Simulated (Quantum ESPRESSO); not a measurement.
**Band extrema and thermoelectric coefficients of CuCl**

Aim: where do the bands of CuCl have their extrema, how heavy are electrons and holes, and what Seebeck coefficient follows?

Program: Quantum ESPRESSO 7.5. Level of theory: DFT LDA, scalar-relativistic, plane waves, GBRV ultrasoft pseudopotentials. Results are calculated unless marked as measured.

## Step 1: Starting point

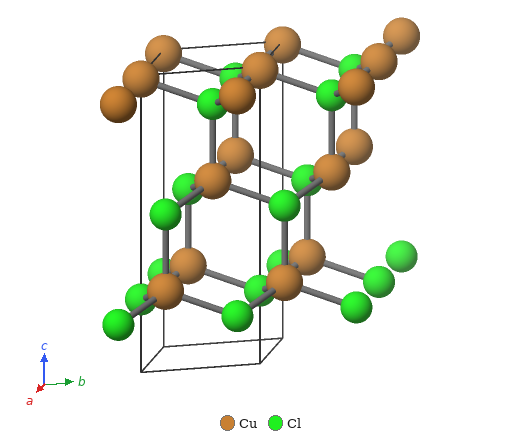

The cell as given, slightly off an axis (copper orange, chlorine green). 2×2×1 cells are drawn. This picture shows the conventional cell, with its axes. Bonds to atoms that aren't drawn are left out. Some periodic images of atoms are drawn too.

## Step 2: A first look on a coarse mesh

A cheap first run: it tells metal from semiconductor and sets the mesh and the occupations of what follows.

probe.in reads:

```
&control
   calculation = 'scf'
   prefix = 'x'
   outdir = './tmp'
   pseudo_dir = './pseudo'
   tprnfor = .true.
   tstress = .true.
   verbosity = 'high'
/
&system
   ibrav = 0
   nat = 2
   ntyp = 2
   ecutwfc = 45.0
   ecutrho = 270.0
   occupations = 'smearing'
   smearing = 'gaussian'
   degauss = 0.01
/
&electrons
   conv_thr = 1.0d-07
   mixing_beta = 0.7
   electron_maxstep = 100
/
ATOMIC_SPECIES
 Cu     63.5460  Cu.upf
 Cl     35.4500  Cl.upf
CELL_PARAMETERS angstrom
     1.917159045    1.106872290    3.068560000
    -1.917159045    1.106872290    3.068560000
     0.000000000   -2.213744581    3.068560000
ATOMIC_POSITIONS crystal
 Cu     0.987294000   0.987294000   0.987294000
 Cl     0.245706000   0.245706000   0.245706000
K_POINTS automatic
 6 6 6 0 0 0
```

On the command line:

```
OMP_NUM_THREADS=1 mpirun -n 4 pw.x -nk 4 -in probe.in > probe.out
```

What it wrote:

```text
Program PWSCF v.7.5

     This program is part of the open-source Quantum ESPRESSO suite
     for quantum simulation of materials; please cite
         "P. Giannozzi et al., J. Phys.:Condens. Matter 21 395502 (2009);
         "P. Giannozzi et al., J. Phys.:Condens. Matter 29 465901 (2017);
         "P. Giannozzi et al., J. Chem. Phys. 152 154105 (2020);
     in publications or presentations arising from this work. More details at

     Message from routine setup:
     using ibrav=0 with symmetry is DISCOURAGED, use correct ibrav instead

     G-vector sticks info
     --------------------
     sticks:   dense  smooth     PW     G-vecs:    dense   smooth      PW
     Sum         959     645    199                19771    10789    1927

     Using Slab Decomposition

     bravais-lattice index     =            0
     lattice parameter (alat)  =       7.1502  a.u.
     unit-cell volume          =     263.6563 (a.u.)^3
     number of atoms/cell      =            2
     number of atomic types    =            2
     number of electrons       =        26.00
     number of Kohn-Sham states=           17
     kinetic-energy cutoff     =      45.0000  Ry
     charge density cutoff     =     270.0000  Ry
     scf convergence threshold =      1.0E-07
     mixing beta               =       0.7000
     number of iterations used =            8  plain     mixing
     Exchange-correlation=  SLA  PZ   NOGX NOGC
                           (   1   1   0   0   0   0   0)

     celldm(1)=   7.150242  celldm(2)=   0.000000  celldm(3)=   0.000000
     celldm(4)=   0.000000  celldm(5)=   0.000000  celldm(6)=   0.000000

     crystal axes: (cart. coord. in units of alat)
               a(1) = (   0.506683   0.292534   0.810985 )
               a(2) = (  -0.506683   0.292534   0.810985 )
               a(3) = (   0.000000  -0.585067   0.810985 )

     reciprocal axes: (cart. coord. in units 2 pi/alat)
               b(1) = (  0.986810  0.569735  0.411023 )
               b(2) = ( -0.986810  0.569735  0.411023 )
               b(3) = (  0.000000 -1.139470  0.411023 )

     PseudoPot. # 1 for Cu read from file:
     ./pseudo/Cu.upf
     Pseudo is Ultrasoft + core correction, Zval = 19.0
     Using radial grid of  867 points,  6 beta functions with:
                l(1) =   0
                l(2) =   0
                l(3) =   1
                l(4) =   1
                l(5) =   2
                l(6) =   2
     Q(r) pseudized with  8 coefficients,  rinner =    1.150   1.150   1.150
                                                       1.150   1.150

     PseudoPot. # 2 for Cl read from file:
     ./pseudo/Cl.upf
     Pseudo is Ultrasoft + core correction, Zval =  7.0
     Using radial grid of  909 points,  6 beta functions with:
                l(1) =   0
                l(2) =   0
                l(3) =   1
                l(4) =   1
                l(5) =   2
                l(6) =   2
     Q(r) pseudized with  8 coefficients,  rinner =    1.300   1.300   1.300
                                                       1.300   1.300

     atomic species   valence    mass     pseudopotential
     Cu               19.00    63.54600     Cu( 1.00)
     Cl                7.00    35.45000     Cl( 1.00)

      6 Sym. Ops. (no inversion) found

                                    s                        frac. trans.

      isym =  1     identity

 cryst.   s( 1) = (     1          0          0      )
                  (     0          1          0      )
                  (     0          0          1      )

 cart.    s( 1) = (  1.0000000  0.0000000  0.0000000 )
                  ( -0.0000000  1.0000000 -0.0000000 )
                  ( -0.0000000 -0.0000000  1.0000000 )

      isym =  2     120 deg rotation - cryst. axis [0,0,1]

 cryst.   s( 2) = (     0          1          0      )
                  (     0          0          1      )
                  (     1          0          0      )

 cart.    s( 2) = ( -0.5000000 -0.8660254 -0.0000000 )
                  (  0.8660254 -0.5000000 -0.0000000 )
                  ( -0.0000000  0.0000000  1.0000000 )

      isym =  3     120 deg rotation - cryst. axis [0,0,-1]

 cryst.   s( 3) = (     0          0          1      )
                  (     1          0          0      )
                  (     0          1          0      )

 cart.    s( 3) = ( -0.5000000  0.8660254  0.0000000 )
                  ( -0.8660254 -0.5000000 -0.0000000 )
                  (  0.0000000  0.0000000  1.0000000 )

      isym =  4     inv. 180 deg rotation - cart. axis [1,0,0]

 cryst.   s( 4) = (     0          1          0      )
                  (     1          0          0      )
                  (     0          0          1      )

 cart.    s( 4) = ( -1.0000000  0.0000000  0.0000000 )
                  (  0.0000000  1.0000000 -0.0000000 )
                  (  0.0000000 -0.0000000  1.0000000 )

      isym =  5     inv. 180 deg rotation - cryst. axis [0,1,0]

 cryst.   s( 5) = (     1          0          0      )
                  (     0          0          1      )
                  (     0          1          0      )

 cart.    s( 5) = (  0.5000000  0.8660254  0.0000000 )
                  (  0.8660254 -0.5000000 -0.0000000 )
                  ( -0.0000000  0.0000000  1.0000000 )

      isym =  6     inv. 180 deg rotation - cryst. axis [1,1,0]

 cryst.   s( 6) = (     0          0          1      )
                  (     0          1          0      )
                  (     1          0          0      )

 cart.    s( 6) = (  0.5000000 -0.8660254 -0.0000000 )
                  ( -0.8660254 -0.5000000 -0.0000000 )
                  (  0.0000000  0.0000000  1.0000000 )

   Cartesian axes

     site n.     atom                  positions (alat units)
         1        Cu     tau(   1) = (  -0.0000000  -0.0000000   2.4020416  )
         2        Cl     tau(   2) = (   0.0000000  -0.0000000   0.5977916  )

   Crystallographic axes

     site n.     atom                  positions (cryst. coord.)
         1        Cu     tau(   1) = (  0.9872940  0.9872940  0.9872940  )
         2        Cl     tau(   2) = (  0.2457060  0.2457060  0.2457060  )

     number of k points=    32  Gaussian smearing, width (Ry)=  0.0100
                       cart. coord. in units 2pi/alat
        k(    1) = (   0.0000000   0.0000000   0.0000000), wk =   0.0092593
        k(    2) = (   0.0000000  -0.1899117   0.0685038), wk =   0.0555556
        k(    3) = (   0.0000000  -0.3798235   0.1370076), wk =   0.0555556
        k(    4) = (   0.0000000   0.5697352  -0.2055114), wk =   0.0277778
[...]
occupation numbers
[...]
k =-0.3289 0.5697 0.0000 (  1352 PWs)   bands (ev):

[...]
occupation numbers
[...]
k = 0.4934 0.2849-0.4110 (  1340 PWs)   bands (ev):

[...]
occupation numbers
[...]
k =-0.0000 0.0000 0.2055 (  1357 PWs)   bands (ev):

[...]
occupation numbers
[...]
k =-0.0000-0.1899 0.2740 (  1353 PWs)   bands (ev):

[...]
occupation numbers
[...]
k =-0.0000 0.7596-0.0685 (  1349 PWs)   bands (ev):

[...]
occupation numbers
[...]
k =-0.0000 0.5697 0.0000 (  1341 PWs)   bands (ev):

[...]
k =-0.0000 0.3798 0.0685 (  1340 PWs)   bands (ev):

[...]
k =-0.1645-0.0950 0.3425 (  1342 PWs)   bands (ev):

[...]
k =-0.1645 0.8546 0.0000 (  1347 PWs)   bands (ev):

[...]
k =-0.1645 0.6647 0.0685 (  1349 PWs)   bands (ev):

[...]
k =-0.1645 0.4748 0.1370 (  1341 PWs)   bands (ev):

[...]
k = 0.6579 0.3798-0.3425 (  1340 PWs)   bands (ev):

[...]
k = 0.6579 0.1899-0.2740 (  1339 PWs)   bands (ev):

[...]
k = 0.6579-0.0000-0.2055 (  1352 PWs)   bands (ev):

[...]
occupation numbers
[...]
k = 0.4934 0.2849-0.2055 (  1335 PWs)   bands (ev):

[...]
occupation numbers
[...]
k =-0.0000 0.0000 0.4110 (  1344 PWs)   bands (ev):

[...]
occupation numbers
[...]
k =-0.0000 0.9496 0.0685 (  1332 PWs)   bands (ev):

[...]
occupation numbers
[...]
k =-0.0000 0.7596 0.1370 (  1337 PWs)   bands (ev):

[...]
15.4986

     occupation numbers
[...]
0.0000

          k = 0.8223 0.4748-0.2740 (  1343 PWs)   bands (ev):

[...]
14.4804

     occupation numbers
[...]
0.0000

          k = 0.8223 0.2849-0.2055 (  1332 PWs)   bands (ev):

  -103.3265 -61.2185 -61.2184 -61.2092  -9.3452   0.8197   1.2701   1.8768
     5.2277   5.3680   5.5802   5.8245   6.1678  11.5187  12.0835  13.7146
    15.5260

     occupation numbers
     1.0000   1.0000   1.0000   1.0000   1.0000   1.0000   1.0000   1.0000
     1.0000   1.0000   1.0000   1.0000   1.0000   0.0000   0.0000   0.0000
     0.0000

          k = 0.0000 0.0000-0.6165 (  1356 PWs)   bands (ev):

  -103.3266 -61.2183 -61.2183 -61.2094  -9.4550   0.3923   1.9406   1.9406
     5.4449   5.4449   5.5563   6.4354   6.4354   9.5747  13.7265  13.8034
    13.8034

     occupation numbers
     1.0000   1.0000   1.0000   1.0000   1.0000   1.0000   1.0000   1.0000
     1.0000   1.0000   1.0000   1.0000   1.0000   0.0000   0.0000   0.0000
     0.0000

     the Fermi energy is     7.1911 ev

!    total energy              =    -436.88766937 Ry
     estimated scf accuracy    <       0.00000010 Ry
     smearing contrib. (-TS)   =      -0.00000970 Ry
     internal energy E=F+TS    =    -436.88765967 Ry

     The total energy is F=E-TS. E is the sum of the following terms:
     one-electron contribution =    -386.24027769 Ry
     hartree contribution      =     202.72405626 Ry
     xc contribution           =     -47.71226564 Ry
     ewald contribution        =    -205.65917261 Ry

     convergence has been achieved in   9 iterations

     negative rho (up, down):  1.357E-02 0.000E+00

     Forces acting on atoms (cartesian axes, Ry/au):

     atom    1 type  1   force =     0.00000000    0.00000000    0.00188899
     atom    2 type  2   force =    -0.00000000   -0.00000000   -0.00188899
     The non-local contrib.  to forces
     atom    1 type  1   force =    -0.00000000    0.00000000    0.01549060
     atom    2 type  2   force =    -0.00000000   -0.00000000    0.00993903
     The ionic contribution  to forces
     atom    1 type  1   force =    -0.00000000   -0.00000001   -0.03269980
     atom    2 type  2   force =     0.00000000    0.00000001    0.03269980
     The local contribution  to forces
     atom    1 type  1   force =    -0.00000000    0.00000000    0.01906748
     atom    2 type  2   force =    -0.00000000    0.00000000   -0.04429979
     The core correction contribution to forces
     atom    1 type  1   force =     0.00000000   -0.00000000    0.00001264
     atom    2 type  2   force =    -0.00000000    0.00000000   -0.00024502
     The Hubbard contrib.    to forces
     atom    1 type  1   force =     0.00000000    0.00000000    0.00000000
     atom    2 type  2   force =     0.00000000    0.00000000    0.00000000
     The SCF correction term to forces
     atom    1 type  1   force =    -0.00000000    0.00000000    0.00000695
     atom    2 type  2   force =     0.00000000   -0.00000000    0.00000587

     Total force =     0.002671     Total SCF correction =     0.000009

     Computing stress (Cartesian axis) and pressure

     negative rho (up, down):  1.357E-02 0.000E+00
          total   stress  (Ry/bohr**3)                   (kbar)     P=      -68.76
  -0.00047857   0.00000000  -0.00000000          -70.40        0.00       -0.00
  -0.00000000  -0.00047857  -0.00000000           -0.00      -70.40       -0.00
  -0.00000000  -0.00000000  -0.00044511           -0.00       -0.00      -65.48

     kinetic stress (kbar)  19678.21      0.00      0.00
                                0.00  19678.21      0.00
                                0.00      0.00  19774.28

     local   stress (kbar) -27402.80      0.00      0.00
                                0.00 -27402.80      0.00
                                0.00      0.00 -24492.91

     nonloc. stress (kbar)  15232.97      0.00      0.00
                                0.00  15232.97      0.00
                               -0.00      0.00  15226.72

     hartree stress (kbar)  38009.23      0.00      0.00
                                0.00  38009.23     -0.00
                                0.00     -0.00  37089.93

     exc-cor stress (kbar)  -5693.45      0.00      0.00
                                0.00  -5693.45      0.00
                                0.00      0.00  -5693.45

     corecor stress (kbar)  -2337.63      0.00     -0.00
                                0.00  -2337.63      0.00
                               -0.00      0.00  -2337.89

     ewald   stress (kbar) -37556.93      0.00     -0.00
                                0.00 -37556.93     -0.00
                               -0.00     -0.00 -39632.16

     hubbard stress (kbar)      0.00      0.00      0.00
                                0.00      0.00      0.00
                                0.00      0.00      0.00

     DFT-D   stress (kbar)      0.00      0.00      0.00
[...]
XDM     stress (kbar)      0.00      0.00      0.00
[...]
dft-nl  stress (kbar)      0.00      0.00      0.00
                                0.00      0.00      0.00
                                0.00      0.00      0.00

     TS-vdW  stress (kbar)      0.00      0.00      0.00
                                0.00      0.00      0.00
                                0.00      0.00      0.00

     MDB     stress (kbar)      0.00      0.00      0.00
                                0.00      0.00      0.00
                                0.00      0.00      0.00

     3D-RISM stress (kbar)      0.00      0.00      0.00
                                0.00      0.00      0.00
                                0.00      0.00      0.00

     Writing all to output data dir ./tmp/x.save/ :
     XML data file, charge density, pseudopotentials, collected wavefunctions

   JOB DONE.
```

It took 3.5 s on 4 MPI ranks of Arm Neoverse V2, shared host; peak memory 0.1 GiB; 13 s of CPU time.

Numbers from this step:

```
free energy                  : -5944.1596 eV
energy per atom              : -2972.0797 eV
volume per atom              : 19.53 Å³
pressure                     : -6.876 GPa
gap on the ground-state mesh : 0.3906 eV
```

The cell starts stretched (-6.9 GPa), and the mesh shows a gap of 0.39 eV.

(Continued in part 2 of 5.)

[Launcher and loader lines and one remark on files are left out of these logs.]

[Logs are printed without paths, hosts, clocks, repeated set-up lines and the standing remarks that a program may print on its own settings, such as how far it seeks lower states.]

[Hosts, paths, dates, database ids (printed as entryN), source tags and the programs' standing remarks are cut or masked in the printed files.]
